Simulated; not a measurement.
# N_O in MgO: formation energy and charge states

N on an O site (N_O) in MgO (Fm3̄m), in a supercell of 54 atoms. The energies are r²SCAN results of an electronic-structure code. Formation energies are given with chemical potentials of the pure elements. For O that is the O-rich limit. Other conditions shift all charge states alike, by an amount that depends on the compounds of N too. The solid line is the lowest formation energy, dotted lines continue each charge state, and the slope is the charge.

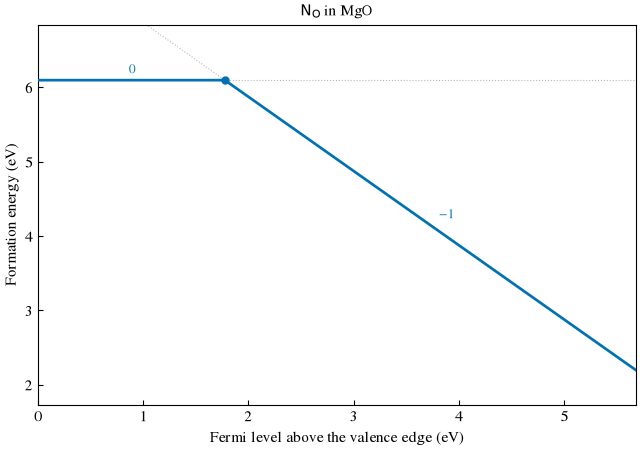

From the valence edge to the conduction edge the lowest charge state goes 0 → −1. The transition level is ε(0/−1) = 1.78 eV above the valence edge.

Charge states from 0 to −1 were run. The corrections for finite cell size reach 0.26 eV. The gap is 5.68 eV in r²SCAN, as a rule still less than the measured one. The chemical potential of N is that of the pure element; where a compound with the host's elements holds it more firmly, the true limit is lower, which raises all these energies alike and leaves the levels alone.

Values given without a source come from calculations.

Measured cost of this study's runs, whether or not they are used above, all on 4 threads of Intel Xeon Platinum 8259CL at 2.50GHz (Skylake/Cascade Lake), shared host:

| run | level | formula | atoms | charge | k-mesh | cutoff | wall time |
| --- | --- | --- | --- | --- | --- | --- | --- |
| relaxation of atoms | r2SCAN | Mg27NO26 | 54 | -1 | 1×1×1 | 500 eV | 57 s |
| relaxation of atoms | r2SCAN, spin-polarised | Mg27NO26 | 54 | 0 | 1×1×1 | 500 eV | 6.3 min |
| SCF and bands | r2SCAN | MgO | 2 | 0 | 3×3×3 | 500 eV | 1.9 s |
| SCF, from a saved state | r2SCAN | Mg27NO26 | 54 | -1 | 2×2×2 | 500 eV | 65 s |
| SCF, from a saved state | r2SCAN, spin-polarised | Mg27NO26 | 54 | 0 | 2×2×2 | 500 eV | 7.4 min |
| SCF and fields at the nuclei, from a saved state | r2SCAN, spin-polarised | Mg27NO26 | 54 | 0 | 2×2×2 | 500 eV | 3.9 min |
| SCF and bands | r2SCAN | MgO | 2 | 0 | 6×6×6 | 500 eV | 1.9 s |
| place-levels (post-processing) | r2SCAN | Mg27NO26 | 54 | 0 | – | – | 0.51 s |

Each time is that of one step. Some steps read the files of earlier runs, which need not all be listed here.
